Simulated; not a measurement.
**Geometry relaxation of PbS (part 1 of 2)**

PbS (C2/m, 4 atoms in the cell), computed with DFT rPW86-PBE + rVV10, scalar-relativistic, plane waves, PAW, no spin polarisation.

The structure derives from an entry of the Crystallography Open Database. It belongs to a series of runs on one base structure; here: volume × 1.02.

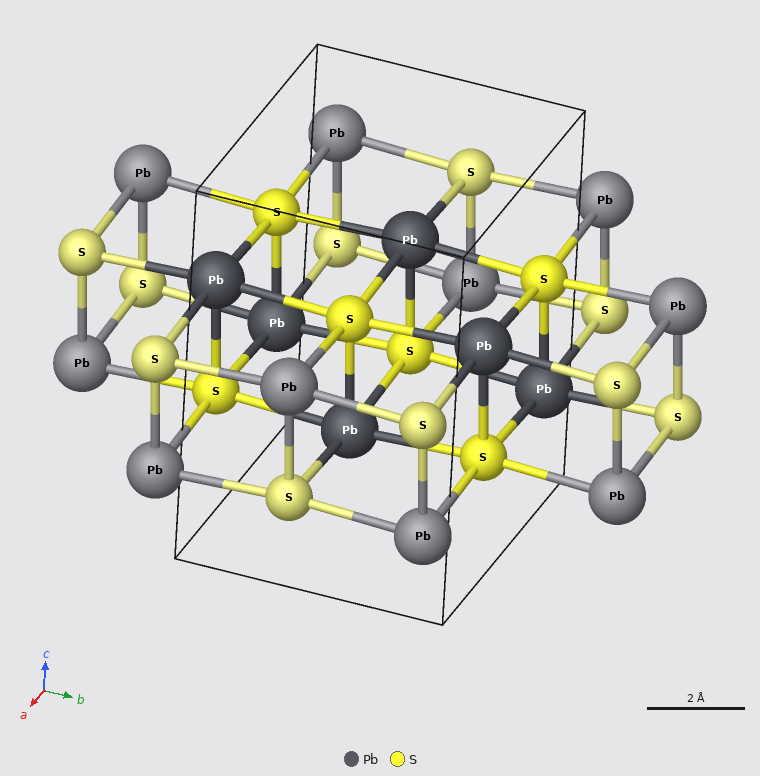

Fig. 1: The input geometry (ball-and-stick view of the cell 2 times as large as that of the calculation, set on its symmetry axes, seen at an oblique angle; neighbours outside the cell are drawn fainter). An atom can appear more than once, as a periodic image. Near neighbours in the periodic cell (some may lie outside the picture): Pb has 5 S at 2.74 to 3.05 Å; S has 5 Pb at 2.74 to 3.05 Å.

**The input**
```yaml
crystal:
  lattice:
    - [3.0457827007, -3.0457839132, 0.0073528323]
    - [3.0457827007, 3.0457839132, 0.0073528323]
    - [-1.094271257, 0.0, 8.4723917744]
  atoms:
    - { symbol: Pb, position: [0.77979848, 0.77979848, 0.6702266896] }
    - { symbol: Pb, position: [0.22020152, 0.22020152, 0.3297733104] }
    - { symbol: S, position: [0.2771709615, 0.2771709615, 0.6536008596] }
    - { symbol: S, position: [0.7228290385, 0.7228290385, 0.3463991404] }
basis:
  ecutwfc: 420
  ecutrho_ratio: 4
kpoints:
  mp_grid: { grid: [6, 6, 2] }
hamiltonian:
  xc: { exchange: rpw86, correlation: pbe }
  dispersion: rvv10
scf:
  occupations: { method: gaussian, width: 0.05 }
output:
  forces: true
  stress: true
  eigenvalues: true
relax:
  f_tol: 0.01
  max_steps: 40
  cell: { stress_tol: 0.1, fix: [volume] }
```

Hardware: 4 threads of Arm Neoverse V1, 24 GiB of memory available, shared host.

Run as:
```bash
dft run input.yaml --threads 4 --pin off --max-ram 8192MiB --backend cpu --events-out ev --progress --plain --runs-dir out
```

**Output**
```
Engine: dft, aarch64-unknown-linux-gnu
Pseudopotentials: kind: paw
Pseudopotential: Pb, paw, valence charge 14, recommended cutoff 420 eV (normal), Pb.paw
Pseudopotential: S, paw, valence charge 6, recommended cutoff 420 eV (normal), S.paw
Functional definition: unnamed
  exchange = rpw86_x
  correlation = pbe_c + rvv10(6.3, 0.0093)
Crystal: 4 atoms, lattice volume = 157.242 Å³
Basis set: ecut = 420 eV, 3067 PW (Γ), exchange–correlation on 60×60×120 points (8 copies of the dense FFT grid, shifted against one another)
Bands: 24, of which v1, the nominal top of the filled ones, is band 20 counted from 1 (19 counted from 0)
Symmetry: 4 space group operations
Space group: C2/m (ITA 12), of the structure as read, at distance tolerance 5.4e-5 Å
k-points: 26 of 72
Non-local potential: Pb, projectors of the file, l = 0: 2, l = 1: 2, l = 2: 2, l = 3: 2
Non-local potential: S, projectors of the file, l = 0: 2, l = 1: 2, l = 2: 2
PAW form: soft (Blöchl's): semilocal exchange-correlation on the pseudo side does not see the compensation charge
rVV10 density: all electrons in the spheres
PAW frozen core: Pb, regenerated for the run's functional, and the local potential with it (the file was generated under x = pbe(κ = 0.804, μ = 0.2195149727645171), c = pbe(β = 0.06672455060314922))
PAW frozen core: S, regenerated for the run's functional, and the local potential with it (the file was generated under x = pbe(κ = 0.804, μ = 0.2195149727645171), c = pbe(β = 0.06672455060314922))
PAW one-centre angular grid: Pb, 590 points (default); XC on 96 Gauss nodes
PAW one-centre angular grid: S, 110 points (default); XC on 64 Gauss nodes
Initial density: superposition of atomic densities (neutral atoms: chi_scale 0, normalization atom), corrected by the library's trained network
Initial wavefunctions: pseudopotential atomic-orbital guess
Functional: x = rpw86, c = pbe(β = 0.06672455060314922) + rvv10(b = 6.3, C = 0.0093)
SCF iter   1: F=—  HF=-25796.204347 eV  |F-HF|=—  |Δ(HF+E_count)|=         —  Δρ=4.97e-3  dr2=4.54e-2  ethr=1.77e-3  ⟨swp⟩=6.3  Hψ=3142  notcnv=0
preconditioner: auto → Resta (q_TF=auto, 2.172 Å⁻¹)  ε∞=2.9  [insulator: Δε(μ)=1.503 eV  Ē_g=13.438 eV  σ=0.050 eV  W_gap=1.00  n_scr=26 (ndim 8)  ℏωp=18.7 eV  f_vac=0.258  D(μ)=0.00/eV (n_scr^D=0)  ε∞_Penn≈2.9]
SCF iter   2: F=—  HF=-25796.186643 eV  |F-HF|=—  |Δ(HF+E_count)|=   1.77e-2  Δρ=1.30e-3  dr2=2.48e-3  ethr=1.14e-4  ⟨swp⟩=3.1  Hψ=1462  notcnv=0
SCF iter   3: F=—  HF=-25796.185899 eV  |F-HF|=—  |Δ(HF+E_count)|=   7.44e-4  Δρ=4.28e-4  dr2=2.52e-4  ethr=6.20e-6  ⟨swp⟩=2.0  Hψ=1197  notcnv=0
SCF iter   4: F=—  HF=-25796.185958 eV  |F-HF|=—  |Δ(HF+E_count)|=   5.87e-5  Δρ=1.48e-4  dr2=3.72e-5  ethr=6.30e-7  ⟨swp⟩=3.0  Hψ=1202  notcnv=0
SCF iter   5: F=—  HF=-25796.185974 eV  |F-HF|=—  |Δ(HF+E_count)|=   1.58e-5  Δρ=2.17e-5  dr2=1.54e-6  ethr=9.29e-8  ⟨swp⟩=2.0  Hψ=834  notcnv=0
SCF iter   6: F=—  HF=-25796.185974 eV  |F-HF|=—  |Δ(HF+E_count)|=   5.24e-7  Δρ=8.25e-6  dr2=1.96e-7  ethr=3.85e-9  ⟨swp⟩=2.0  Hψ=1144  notcnv=0
SCF iter   7: F=-25796.185975 eV  HF=-25796.185974 eV  |F-HF|=2.29e-8  |Δ(HF+E_count)|=   2.58e-7  Δρ=1.80e-6  dr2=1.48e-8  ethr=2.50e-10  ⟨swp⟩=6.0  Hψ=2746  notcnv=0
SCF 1 converged in 7 iterations: F = -25796.185975 eV  dr2 = 1.48e-8
  greatest PAW one-centre occupation: 0.982 electrons in one spin orbital (limit 2), on the Pb atom at site 1 (counted from 0), in its partial waves of l = 2
relax step   1: F+E_penalty+E_count = -25796.18597452 eV  Δ(F+E_penalty+E_count) = +0.000e0 eV  max|allowed force component| = 1.279e-1 eV/Å  Δτ_max = 0.0000 Å  P = -1.227 GPa  Ω = 157.242 Å³  fix = [volume]  reactions: volume -1.227 GPa  (7 SCF iters, dr2 threshold 1.00e-7 eV, accepted)
rVV10 density: all electrons in the spheres
Initial density: handed on by an earlier stage of this run
Initial wavefunctions: those handed on with the density
iter 1 solved again at ethr=1.43e-5 eV; its pass at ethr=3.10e-3 eV (dr2=5.71e-3 eV) is discarded
SCF iter   1: F=—  HF=-25796.190332 eV  |F-HF|=—  |Δ(HF+E_count)|=         —  Δρ=1.56e-3  dr2=5.36e-3  ethr=1.43e-5  ⟨swp⟩=1.6  Hψ=3990  notcnv=0
preconditioner: auto → Resta (q_TF=auto, 2.172 Å⁻¹)  ε∞=2.9  [insulator: Δε(μ)=1.563 eV  Ē_g=13.614 eV  σ=0.050 eV  W_gap=1.00  n_scr=30 (ndim 8)  ℏωp=18.7 eV  f_vac=0.268  D(μ)=0.00/eV (n_scr^D=0)  ε∞_Penn≈2.9]
SCF iter   2: F=—  HF=-25796.189053 eV  |F-HF|=—  |Δ(HF+E_count)|=   1.28e-3  Δρ=8.25e-4  dr2=8.99e-4  ethr=1.34e-5  ⟨swp⟩=2.8  Hψ=1156  notcnv=0
SCF iter   3: F=—  HF=-25796.188957 eV  |F-HF|=—  |Δ(HF+E_count)|=   9.58e-5  Δρ=2.45e-4  dr2=1.24e-4  ethr=2.25e-6  ⟨swp⟩=2.8  Hψ=1069  notcnv=0
SCF iter   4: F=—  HF=-25796.188974 eV  |F-HF|=—  |Δ(HF+E_count)|=   1.72e-5  Δρ=5.33e-5  dr2=9.89e-6  ethr=3.10e-7  ⟨swp⟩=2.0  Hψ=785  notcnv=0
SCF iter   5: F=—  HF=-25796.188983 eV  |F-HF|=—  |Δ(HF+E_count)|=   9.02e-6  Δρ=2.16e-5  dr2=2.02e-6  ethr=2.47e-8  ⟨swp⟩=2.0  Hψ=800  notcnv=0
SCF iter   6: F=-25796.188986 eV  HF=-25796.188986 eV  |F-HF|=2.24e-7  |Δ(HF+E_count)|=   2.82e-6  Δρ=7.86e-6  dr2=3.17e-7  ethr=1.00e-9  ⟨swp⟩=4.2  Hψ=3148  notcnv=0
SCF 2 converged in 6 iterations: F = -25796.188986 eV  dr2 = 3.17e-7
relax step   2: F+E_penalty+E_count = -25796.18898608 eV  Δ(F+E_penalty+E_count) = -3.012e-3 eV  max|allowed force component| = 1.084e-1 eV/Å  Δτ_max = 0.0514 Å  P = -0.435 GPa  Ω = 157.242 Å³  energy of the carried Pulay correction = +7.619e-18 eV  fix = [volume]  reactions: volume -0.435 GPa  (6 SCF iters, dr2 threshold 4.00e-7 eV, accepted)
rVV10 density: all electrons in the spheres
iter 1 solved again at ethr=4.00e-6 eV; its pass at ethr=3.10e-3 eV (dr2=1.60e-3 eV) is discarded
SCF iter   1: F=—  HF=-25796.191620 eV  |F-HF|=—  |Δ(HF+E_count)|=         —  Δρ=7.02e-4  dr2=1.55e-3  ethr=4.00e-6  ⟨swp⟩=2.0  Hψ=3548  notcnv=0
preconditioner: auto → Resta (q_TF=auto, 2.172 Å⁻¹)  ε∞=2.9  [insulator: Δε(μ)=1.524 eV  Ē_g=13.568 eV  σ=0.050 eV  W_gap=1.00  n_scr=30 (ndim 8)  ℏωp=18.7 eV  f_vac=0.264  D(μ)=0.00/eV (n_scr^D=0)  ε∞_Penn≈2.9]
SCF iter   2: F=—  HF=-25796.191271 eV  |F-HF|=—  |Δ(HF+E_count)|=   3.49e-4  Δρ=3.80e-4  dr2=1.88e-4  ethr=3.88e-6  ⟨swp⟩=3.0  Hψ=1142  notcnv=0
SCF iter   3: F=—  HF=-25796.191244 eV  |F-HF|=—  |Δ(HF+E_count)|=   2.68e-5  Δρ=1.38e-4  dr2=3.00e-5  ethr=4.69e-7  ⟨swp⟩=2.5  Hψ=858  notcnv=0
SCF iter   4: F=—  HF=-25796.191243 eV  |F-HF|=—  |Δ(HF+E_count)|=   9.17e-7  Δρ=2.32e-5  dr2=1.81e-6  ethr=7.50e-8  ⟨swp⟩=2.0  Hψ=779  notcnv=0
SCF iter   5: F=-25796.191244 eV  HF=-25796.191244 eV  |F-HF|=3.63e-7  |Δ(HF+E_count)|=   7.24e-7  Δρ=9.92e-6  dr2=3.84e-7  ethr=1.00e-9  ⟨swp⟩=7.0  Hψ=3061  notcnv=0
SCF 3 converged in 5 iterations: F = -25796.191244 eV  dr2 = 3.84e-7
relax step   3: F+E_penalty+E_count = -25796.19124435 eV  Δ(F+E_penalty+E_count) = -2.258e-3 eV  max|allowed force component| = 6.936e-3 eV/Å  Δτ_max = 0.0219 Å  P = -0.672 GPa  Ω = 157.242 Å³  energy of the carried Pulay correction = -1.143e-17 eV  fix = [volume]  reactions: volume -0.672 GPa  (5 SCF iters, dr2 threshold 4.00e-7 eV, accepted)
Basis set: ecut = 420 eV, 3075 PW (Γ), exchange–correlation on 60×60×120 points (8 copies of the dense FFT grid, shifted against one another)
rVV10 density: all electrons in the spheres
iter 1 solved again at ethr=5.24e-7 eV; its pass at ethr=3.10e-3 eV (dr2=2.10e-4 eV) is discarded
SCF iter   1: F=—  HF=-25796.191515 eV  |F-HF|=—  |Δ(HF+E_count)|=         —  Δρ=1.73e-4  dr2=1.64e-4  ethr=5.24e-7  ⟨swp⟩=2.8  Hψ=3873  notcnv=0
preconditioner: auto → Resta (q_TF=auto, 2.172 Å⁻¹)  ε∞=2.9  [insulator: Δε(μ)=1.502 eV  Ē_g=13.573 eV  σ=0.050 eV  W_gap=1.00  n_scr=30 (ndim 8)  ℏωp=18.7 eV  f_vac=0.266  D(μ)=0.00/eV (n_scr^D=0)  ε∞_Penn≈2.9]
SCF iter   2: F=—  HF=-25796.191478 eV  |F-HF|=—  |Δ(HF+E_count)|=   3.65e-5  Δρ=9.35e-5  dr2=1.86e-5  ethr=4.10e-7  ⟨swp⟩=2.0  Hψ=793  notcnv=0
SCF iter   3: F=—  HF=-25796.191474 eV  |F-HF|=—  |Δ(HF+E_count)|=   4.42e-6  Δρ=3.39e-5  dr2=3.14e-6  ethr=4.66e-8  ⟨swp⟩=3.0  Hψ=1154  notcnv=0
SCF iter   4: F=—  HF=-25796.191476 eV  |F-HF|=—  |Δ(HF+E_count)|=   1.58e-6  Δρ=7.54e-6  dr2=1.72e-7  ethr=7.84e-9  ⟨swp⟩=2.0  Hψ=790  notcnv=0
SCF iter   5: F=—  HF=-25796.191476 eV  |F-HF|=—  |Δ(HF+E_count)|=   1.13e-7  Δρ=2.94e-6  dr2=2.88e-8  ethr=4.29e-10  ⟨swp⟩=2.0  Hψ=798  notcnv=0
SCF iter   6: F=—  HF=-25796.191476 eV  |F-HF|=—  |Δ(HF+E_count)|=   2.96e-8  Δρ=1.38e-6  dr2=6.13e-9  ethr=7.19e-11  ⟨swp⟩=2.0  Hψ=849  notcnv=0
SCF iter   7: F=—  HF=-25796.191476 eV  |F-HF|=—  |Δ(HF+E_count)|=   4.43e-9  Δρ=3.25e-7  dr2=3.40e-10  ethr=1.53e-11  ⟨swp⟩=2.0  Hψ=824  notcnv=0
SCF iter   8: F=-25796.191476 eV  HF=-25796.191476 eV  |F-HF|=2.91e-11  |Δ(HF+E_count)|=  7.64e-10  Δρ=7.90e-8  dr2=1.57e-11  ethr=1.00e-12  ⟨swp⟩=5.1  Hψ=2455  notcnv=0
SCF 4 converged in 8 iterations: F = -25796.191476 eV  dr2 = 1.57e-11
relax step   4: F+E_penalty+E_count = -25796.19147569 eV  Δ(F+E_penalty+E_count) = -2.313e-4 eV  max|allowed force component| = 2.780e-3 eV/Å  Δτ_max = 0.0064 Å  P = -0.635 GPa  Ω = 157.242 Å³  energy of the carried Pulay correction = +7.619e-18 eV  fix = [volume]  reactions: volume -0.635 GPa  (8 SCF iters, accepted)
rVV10 density: all electrons in the spheres
Initial wavefunctions: pseudopotential atomic-orbital guess (no wavefunctions were taken with the density)
iter 1 solved again at ethr=1.81e-7 eV; its pass at ethr=3.10e-3 eV (dr2=7.26e-5 eV) is discarded
SCF iter   1: F=—  HF=-25796.191461 eV  |F-HF|=—  |Δ(HF+E_count)|=         —  Δρ=1.27e-5  dr2=3.36e-8  ethr=1.81e-7  ⟨swp⟩=3.0  Hψ=4996  notcnv=0
eigensolver tolerance schedule: the retry pair's looser diagonalisation over-reported the residual by 2157.73 of it (diagonalisation noise at 0.14 of the residual, at the tolerance the schedule requests for it); recorded, not acted on — ethr = c·dr2/N_el stays at c = 1.0e-1
preconditioner: auto → Resta (q_TF=auto, 2.172 Å⁻¹)  ε∞=2.9  [insulator: Δε(μ)=1.497 eV  Ē_g=13.571 eV  σ=0.050 eV  W_gap=1.00  n_scr=30 (ndim 8)  ℏωp=18.7 eV  f_vac=0.266  D(μ)=0.00/eV (n_scr^D=0)  ε∞_Penn≈2.9]
SCF iter   2: F=—  HF=-25796.191460 eV  |F-HF|=—  |Δ(HF+E_count)|=   1.91e-6  Δρ=6.66e-6  dr2=9.26e-9  ethr=8.41e-11  ⟨swp⟩=2.4  Hψ=1180  notcnv=0
SCF iter   3: F=—  HF=-25796.191460 eV  |F-HF|=—  |Δ(HF+E_count)|=   5.17e-8  Δρ=7.32e-7  dr2=1.18e-9  ethr=2.31e-11  ⟨swp⟩=2.2  Hψ=1126  notcnv=0
SCF iter   4: F=-25796.191460 eV  HF=-25796.191460 eV  |F-HF|=1.67e-10  |Δ(HF+E_count)|=  8.37e-11  Δρ=1.84e-7  dr2=5.54e-11  ethr=1.00e-12  ⟨swp⟩=4.2  Hψ=2812  notcnv=0
SCF 5 converged in 4 iterations: F = -25796.191460 eV  dr2 = 5.54e-11
relax step   5: F+E_penalty+E_count = -25796.19145957 eV  Δ(F+E_penalty+E_count) = +1.612e-5 eV  max|allowed force component| = 2.758e-3 eV/Å  Δτ_max = 0.0000 Å  P = -0.635 GPa  Ω = 157.242 Å³  fix = [volume]  reactions: volume -0.635 GPa  stress off target by 3.53e-2 GPa on what of the cell is left free  SCF on the basis re-selected at this cell (its energy is not comparable with the rows above)  (4 SCF iters)
```

The run behind this (4 atoms in its input) took 11 s of wall time on 4 threads of Arm Neoverse V1. The machine was shared, and the program was a development build.
